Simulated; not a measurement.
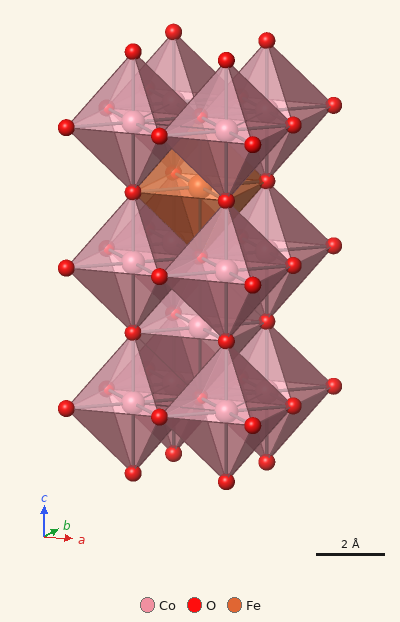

**Figure 1.** The input geometry (polyhedral view of the cell of the calculation, seen slightly off an axis; polyhedra are completed across the faces of the cell).

# Geometry relaxation, with input and output: FeCo3O4 (part 1 of 3)

The run: geometry relaxation of FeCo3O4 (8 atoms in the cell). Method and program: DFT PBE, scalar-relativistic, plane waves, PAW, spin-polarised.

The structure derives from an entry of the Crystallography Open Database. It belongs to a series of runs on one base structure; here: superlattice of 3 and 1 planes along [0 0 1]. Figures and captions count atoms from 1; the log counts them from 0 in places.

Input file
```yaml
crystal:
  lattice:
    - [3.0146918071, 0.0, 0.0]
    - [0.0, 3.0146918071, 0.0]
    - [0.0, 0.0, 8.52683608]
  atoms:
    - { symbol: Co, position: [0.0, 0.0, 0.0], spin: 2.741 }
    - { symbol: Co, position: [0.5, 0.5, 0.25], spin: 2.741 }
    - { symbol: O, position: [0.0, 0.0, 0.25], spin: 0.354 }
    - { symbol: O, position: [0.5, 0.5, 0.0], spin: 0.354 }
    - { symbol: Co, position: [0.0, 0.0, 0.5], spin: 2.741 }
    - { symbol: Fe, position: [0.5, 0.5, 0.75], spin: 3.794 }
    - { symbol: O, position: [0.0, 0.0, 0.75], spin: 0.354 }
    - { symbol: O, position: [0.5, 0.5, 0.5], spin: 0.354 }
basis:
  ecutwfc: 420
kpoints:
  mp_grid: { grid: [12, 12, 4] }
hamiltonian:
  xc: pbe
scf:
  occupations: { method: gaussian, width: 0.1 }
output:
  forces: true
  stress: true
  eigenvalues: true
  populations: true
magnetization:
  spin_polarized: true
relax:
  adjacent_minimum: "off"
  f_tol: 0.01
  max_steps: 45
  cell: { stress_tol: 0.05 }
```

Run as:
```bash
dft run input.yaml --threads 2 --pin off --max-ram 5120MiB --backend cpu --events-out ev --progress --plain --runs-dir out
```

Log
```
Engine: dft, aarch64-unknown-linux-gnu
Pseudopotentials: kind: paw
Pseudopotential: Co, paw, valence charge 17, recommended cutoff 420 eV (normal), Co.paw
Pseudopotential: O, paw, valence charge 6, recommended cutoff 420 eV (normal), O.paw
Pseudopotential: Fe, paw, valence charge 16, recommended cutoff 420 eV (normal), Fe.paw
Functional definition: PBE
  parameter kappa = 0.804
  parameter beta = 0.06672455060314922
  exchange = pbe_x(kappa = kappa, mu = beta*pi^2/3)
  correlation = pbe_c(beta = beta)
Crystal: 8 atoms, lattice volume = 77.495 Å³
Basis set: ecut = 420 eV, 1477 PW (Γ), exchange–correlation on 48×48×120 points (8 copies of the dense FFT grid, shifted against one another)
Bands: 63, of which v1, the nominal top of the filled ones, is band 46 counted from 1 (45 counted from 0)
Symmetry: 16 space group operations
Space group: P4/mmm (ITA 123), of the structure as read, at distance tolerance 4.3e-5 Å
Magnetic group: BNS 123.339 (UNI 999), of the structure as read, at distance tolerance 4.3e-5 Å
k-points: 84 of 576
Non-local potential: Co, projectors of the file, l = 0: 3, l = 1: 2, l = 2: 3, l = 3: 1
Non-local potential: O, projectors of the file, l = 0: 2, l = 1: 2, l = 2: 1
Non-local potential: Fe, projectors of the file, l = 0: 3, l = 1: 2, l = 2: 3, l = 3: 1
PAW form: soft (Blöchl's): semilocal exchange-correlation on the pseudo side does not see the compensation charge
PAW one-centre angular grid: Co, 590 points (default); XC on 64 Gauss nodes
PAW one-centre angular grid: O, 110 points (default); XC on 64 Gauss nodes
PAW one-centre angular grid: Fe, 590 points (default); XC on 64 Gauss nodes
Initial density: superposition of atomic densities (chi_scale 0.1, normalization cell, long waves kept (reshape's long-wave potential 0.08 eV rms))
Starting moments: Σ|m| = 13.433 μB on 8 of 8 sites
Initial wavefunctions: pseudopotential atomic-orbital guess
Functional: x = pbe(κ = 0.804, μ = 0.2195149727645171), c = pbe(β = 0.06672455060314922)
SCF iter   1: F=—  HF=-22118.921564 eV  |F-HF|=—  |Δ(HF+E_count)|=         —  Δρ=1.16e-1 (↑9.53e-2 ↓1.16e-1)  dr2=2.56e1  dr2_m=3.98e-1  M=11.746 μB ∫|m|=11.749 μB  β_m=0.30  ethr=3.10e-3  ⟨swp⟩=5.4  Hψ=33639  notcnv=0  defer=50
Mixer restart at iter 1: flushing history
preconditioner: auto → Kerker (q_TF=auto, 2.802 Å⁻¹)  [metal: Δε(μ)=0.001 eV  Ē_g=11.511 eV  σ=0.100 eV  W_gap=0.00  n_scr=26 (ndim 8)  ℏωp=32.4 eV  f_vac=0.000  D(μ)=15.78/eV (n_scr^D=280)]
spin=Collinear: Kerker preconditioning applied to the charge; magnetization (m = ρ↑ − ρ↓) channel mixes plain (no charge-response kernel on spin).
SCF iter   2: F=—  HF=-22118.603483 eV  |F-HF|=—  |Δ(HF+E_count)|=   3.18e-1  Δρ=5.16e-2 (↑3.91e-2 ↓5.16e-2)  dr2=5.25e0  dr2_m=1.92e-1  M=11.988 μB ∫|m|=11.998 μB  β_m=0.40  ethr=3.10e-3  ⟨swp⟩=3.0  Hψ=22943  notcnv=0  defer=1198
SCF iter   3: F=—  HF=-22120.946322 eV  |F-HF|=—  |Δ(HF+E_count)|=    2.34e0  Δρ=2.43e-2 (↑1.75e-2 ↓2.43e-2)  dr2=5.29e-1  dr2_m=9.08e-2  M=12.182 μB ∫|m|=12.205 μB  β_m=0.62  ethr=3.10e-3  ⟨swp⟩=2.4  Hψ=16101  notcnv=0  defer=1194
SCF iter   4: F=—  HF=-22123.041950 eV  |F-HF|=—  |Δ(HF+E_count)|=    2.10e0  Δρ=2.06e-2 (↑1.28e-2 ↓2.06e-2)  dr2=3.21e-1  dr2_m=6.92e-2  M=12.430 μB ∫|m|=12.470 μB  β_m=0.81  ethr=5.81e-4  ⟨swp⟩=2.1  Hψ=17843  notcnv=0  defer=1197
SCF iter   5: F=—  HF=-22123.538497 eV  |F-HF|=—  |Δ(HF+E_count)|=   4.97e-1  Δρ=1.58e-2 (↑1.08e-2 ↓1.58e-2)  dr2=3.69e-1  dr2_m=3.57e-2  M=12.697 μB ∫|m|=12.744 μB  β_m=0.78  ethr=3.53e-4  ⟨swp⟩=2.2  Hψ=18521  notcnv=0  defer=1197
SCF iter   6: F=—  HF=-22123.562423 eV  |F-HF|=—  |Δ(HF+E_count)|=   2.39e-2  Δρ=6.07e-3 (↑5.66e-3 ↓6.07e-3)  dr2=3.47e-2  dr2_m=1.35e-2  M=12.808 μB ∫|m|=12.861 μB  β_m=0.81  ethr=3.53e-4  ⟨swp⟩=2.5  Hψ=19924  notcnv=0  defer=1207
SCF iter   7: F=—  HF=-22123.566410 eV  |F-HF|=—  |Δ(HF+E_count)|=         —  Δρ=4.03e-3 (↑2.85e-3 ↓4.03e-3)  dr2=1.60e-2  dr2_m=2.81e-3  M=12.906 μB ∫|m|=12.965 μB  β_m=0.81  ethr=3.81e-5  ⟨swp⟩=2.0  Hψ=18109  notcnv=0  defer=1208
Mixer restart at iter 7: flushing history
SCF iter   8: F=—  HF=-22123.569314 eV  |F-HF|=—  |Δ(HF+E_count)|=   2.90e-3  Δρ=5.41e-3 (↑2.47e-3 ↓5.41e-3)  dr2=2.83e-2  dr2_m=2.10e-3  M=12.903 μB ∫|m|=12.963 μB  β_m=0.62  ethr=1.76e-5  ⟨swp⟩=2.0  Hψ=19921  notcnv=0  defer=1207
SCF iter   9: F=—  HF=-22123.566226 eV  |F-HF|=—  |Δ(HF+E_count)|=   3.09e-3  Δρ=8.37e-4 (↑5.99e-4 ↓8.37e-4)  dr2=3.72e-4  dr2_m=2.56e-4  M=12.907 μB ∫|m|=12.967 μB  β_m=0.79  ethr=1.76e-5  ⟨swp⟩=2.0  Hψ=20134  notcnv=0  defer=1207
SCF iter  10: F=—  HF=-22123.566325 eV  |F-HF|=—  |Δ(HF+E_count)|=   9.88e-5  Δρ=4.12e-4 (↑2.30e-4 ↓4.12e-4)  dr2=2.20e-4  dr2_m=2.29e-5  M=12.908 μB ∫|m|=12.969 μB  β_m=0.77  ethr=4.09e-7  ⟨swp⟩=2.0  Hψ=16268  notcnv=0  defer=1207
SCF iter  11: F=—  HF=-22123.566301 eV  |F-HF|=—  |Δ(HF+E_count)|=   2.46e-5  Δρ=4.43e-4 (↑1.40e-4 ↓4.43e-4)  dr2=1.08e-4  dr2_m=2.98e-5  M=12.909 μB ∫|m|=12.970 μB  β_m=0.88  ethr=2.42e-7  ⟨swp⟩=2.0  Hψ=17503  notcnv=0  defer=1207
SCF iter  12: F=—  HF=-22123.566337 eV  |F-HF|=—  |Δ(HF+E_count)|=   3.61e-5  Δρ=1.84e-4 (↑1.67e-4 ↓1.84e-4)  dr2=2.62e-5  dr2_m=6.68e-6  M=12.908 μB ∫|m|=12.970 μB  β_m=0.94  ethr=1.18e-7  ⟨swp⟩=2.0  Hψ=16106  notcnv=0  defer=1207
SCF iter  13: F=—  HF=-22123.565150 eV  |F-HF|=—  |Δ(HF+E_count)|=   1.19e-3  Δρ=2.01e-4 (↑1.05e-4 ↓2.01e-4)  dr2=5.03e-5  dr2_m=2.72e-6  M=12.908 μB ∫|m|=12.969 μB  β_m=0.94  ethr=2.88e-8  ⟨swp⟩=2.0  Hψ=18438  notcnv=0  defer=1207
SCF iter  14: F=—  HF=-22123.565141 eV  |F-HF|=—  |Δ(HF+E_count)|=   9.73e-6  Δρ=1.14e-4 (↑2.42e-5 ↓1.14e-4)  dr2=7.84e-6  dr2_m=2.65e-6  M=12.908 μB ∫|m|=12.969 μB  β_m=0.97  ethr=2.88e-8  ⟨swp⟩=2.0  Hψ=17595  notcnv=0  defer=1207
SCF iter  15: F=—  HF=-22142.202443 eV  |F-HF|=—  |Δ(HF+E_count)|=         —  Δρ=4.72e-1 (↑4.72e-1 ↓4.62e-1)  dr2=7.75e-2  dr2_m=1.55e2  M=-2.734 μB ∫|m|=10.576 μB  β_m=1.00  ethr=8.62e-9  ⟨swp⟩=1.3  Hψ=10651  notcnv=0  defer=1207
Mixer restart at iter 15: flushing history
SCF iter  16: F=—  HF=-22123.579231 eV  |F-HF|=—  |Δ(HF+E_count)|=    1.86e1  Δρ=5.48e-2 (↑1.50e-2 ↓5.48e-2)  dr2=9.83e-1  dr2_m=8.38e-1  M=-3.177 μB ∫|m|=11.269 μB  β_m=0.97  ethr=5.49e-5  ⟨swp⟩=3.2  Hψ=26168  notcnv=0  defer=1211
SCF iter  17: F=—  HF=-22123.723286 eV  |F-HF|=—  |Δ(HF+E_count)|=   1.44e-1  Δρ=5.47e-2 (↑5.47e-2 ↓2.83e-2)  dr2=2.34e0  dr2_m=4.31e-1  M=-4.227 μB ∫|m|=11.760 μB  β_m=0.89  ethr=5.49e-5  ⟨swp⟩=3.2  Hψ=25302  notcnv=0  defer=1320
SCF iter  18: F=—  HF=-22123.485072 eV  |F-HF|=—  |Δ(HF+E_count)|=   2.38e-1  Δρ=1.84e-2 (↑7.90e-3 ↓1.84e-2)  dr2=2.87e-1  dr2_m=3.62e-2  M=-3.879 μB ∫|m|=11.860 μB  β_m=0.85  ethr=5.49e-5  ⟨swp⟩=3.5  Hψ=25726  notcnv=0  defer=1321
SCF iter  19: F=—  HF=-22123.439535 eV  |F-HF|=—  |Δ(HF+E_count)|=   4.55e-2  Δρ=1.18e-2 (↑5.82e-3 ↓1.18e-2)  dr2=8.61e-2  dr2_m=2.65e-2  M=-4.160 μB ∫|m|=11.914 μB  β_m=0.72  ethr=5.49e-5  ⟨swp⟩=2.4  Hψ=21110  notcnv=0  defer=1319
SCF iter  20: F=—  HF=-22123.406928 eV  |F-HF|=—  |Δ(HF+E_count)|=   3.26e-2  Δρ=4.26e-3 (↑3.87e-3 ↓4.26e-3)  dr2=2.89e-2  dr2_m=6.85e-3  M=-4.212 μB ∫|m|=11.962 μB  β_m=0.84  ethr=5.49e-5  ⟨swp⟩=2.1  Hψ=19019  notcnv=0  defer=1319
SCF iter  21: F=—  HF=-22123.405038 eV  |F-HF|=—  |Δ(HF+E_count)|=   1.89e-3  Δρ=1.86e-3 (↑1.86e-3 ↓1.02e-3)  dr2=3.59e-3  dr2_m=2.90e-4  M=-4.154 μB ∫|m|=11.960 μB  β_m=0.92  ethr=3.18e-5  ⟨swp⟩=1.7  Hψ=11015  notcnv=0  defer=1319
SCF iter  22: F=—  HF=-22123.404991 eV  |F-HF|=—  |Δ(HF+E_count)|=         —  Δρ=1.71e-3 (↑1.71e-3 ↓9.64e-4)  dr2=2.43e-3  dr2_m=4.81e-4  M=-4.121 μB ∫|m|=11.959 μB  ethr=3.94e-6  ⟨swp⟩=2.0  Hψ=18603  notcnv=0  defer=1319
Mixer restart at iter 22: flushing history
SCF iter  23: F=—  HF=-22123.565142 eV  |F-HF|=—  |Δ(HF+E_count)|=         —  Δρ=6.38e-5 (↑1.23e-5 ↓6.38e-5)  dr2=3.82e-6  dr2_m=6.76e-7  M=12.908 μB ∫|m|=12.970 μB  β_m=0.92  ethr=8.62e-9  ⟨swp⟩=3.8  Hψ=26464  notcnv=0  defer=784
Mixer restart at iter 23: flushing history
SCF iter  24: F=—  HF=-22123.565142 eV  |F-HF|=—  |Δ(HF+E_count)|=   5.81e-7  Δρ=4.81e-5 (↑3.30e-5 ↓4.81e-5)  dr2=2.15e-6  dr2_m=1.21e-7  M=12.908 μB ∫|m|=12.969 μB  β_m=0.75  ethr=4.20e-9  ⟨swp⟩=2.1  Hψ=18704  notcnv=0  defer=784
SCF iter  25: F=—  HF=-22123.565142 eV  |F-HF|=—  |Δ(HF+E_count)|=   4.74e-7  Δρ=1.67e-5 (↑4.74e-6 ↓1.67e-5)  dr2=5.08e-7  dr2_m=4.35e-8  M=12.908 μB ∫|m|=12.970 μB  β_m=0.82  ethr=2.36e-9  ⟨swp⟩=2.0  Hψ=17706  notcnv=0  defer=784
SCF iter  26: F=—  HF=-22123.565142 eV  |F-HF|=—  |Δ(HF+E_count)|=   1.46e-8  Δρ=1.48e-5 (↑3.75e-6 ↓1.48e-5)  dr2=1.46e-7  dr2_m=3.14e-8  M=12.908 μB ∫|m|=12.970 μB  β_m=0.91  ethr=5.58e-10  ⟨swp⟩=1.6  Hψ=11321  notcnv=0  defer=784
SCF iter  27: F=—  HF=-22123.565142 eV  |F-HF|=—  |Δ(HF+E_count)|=   8.65e-8  Δρ=2.13e-5 (↑1.03e-5 ↓2.13e-5)  dr2=4.07e-7  dr2_m=3.45e-8  M=12.908 μB ∫|m|=12.970 μB  β_m=0.68  ethr=1.60e-10  ⟨swp⟩=2.0  Hψ=18231  notcnv=0  defer=784  recentre
SCF iter  28: F=—  HF=-22123.565142 eV  |F-HF|=—  |Δ(HF+E_count)|=   6.09e-8  Δρ=6.91e-6 (↑2.84e-6 ↓6.91e-6)  dr2=3.39e-8  dr2_m=5.61e-9  M=12.908 μB ∫|m|=12.970 μB  β_m=0.72  ethr=1.60e-10  ⟨swp⟩=2.0  Hψ=18243  notcnv=0  defer=784
SCF iter  29: F=—  HF=-22123.565142 eV  |F-HF|=—  |Δ(HF+E_count)|=   2.34e-9  Δρ=4.04e-6 (↑1.61e-6 ↓4.04e-6)  dr2=1.71e-8  dr2_m=1.75e-9  M=12.908 μB ∫|m|=12.970 μB  β_m=0.64  ethr=3.72e-11  ⟨swp⟩=2.0  Hψ=18265  notcnv=0  defer=784
SCF iter  30: F=-22123.565142 eV  HF=-22123.565142 eV  |F-HF|=2.06e-8  |Δ(HF+E_count)|=  6.84e-10  Δρ=5.60e-6 (↑4.64e-7 ↓5.60e-6)  dr2=2.49e-8  dr2_m=5.59e-9  M=12.908 μB ∫|m|=12.970 μB  ethr=1.88e-11  ⟨swp⟩=7.1  Hψ=42868  notcnv=0
SCF 1 converged in 30 iterations: F = -22123.565142 eV  dr2 = 2.49e-8
  greatest PAW one-centre occupation: 1.005 electrons in one spin orbital (limit 2), on the Fe atom at site 5 (counted from 0), in its partial waves of l = 1
relax step   1: F+E_penalty+E_count = -22123.56514180 eV  Δ(F+E_penalty+E_count) = +0.000e0 eV  max|allowed force component| = 1.750e-1 eV/Å  Δτ_max = 0.0000 Å  P = +0.410 GPa  Ω = 77.495 Å³  (30 SCF iters, dr2 threshold 1.00e-7 eV, accepted)
Crystal: 8 atoms, lattice volume = 77.592 Å³
Initial density: handed on by an earlier stage of this run
Starting moments: Σ|m| = 13.433 μB on 8 of 8 sites; this step starts from the density that it was given
Initial wavefunctions: those handed on with the density
iter 1 solved again at ethr=6.12e-6 eV; its pass at ethr=3.10e-3 eV (dr2=5.57e-3 eV) is discarded
```

The PBE cell relaxation behind this (8 atoms in its input) took 8 min (wall time) on 2 threads of Arm Neoverse V1, with a peak memory of 1.1 GiB. The host was shared, so the time is rough. The program was a development build.
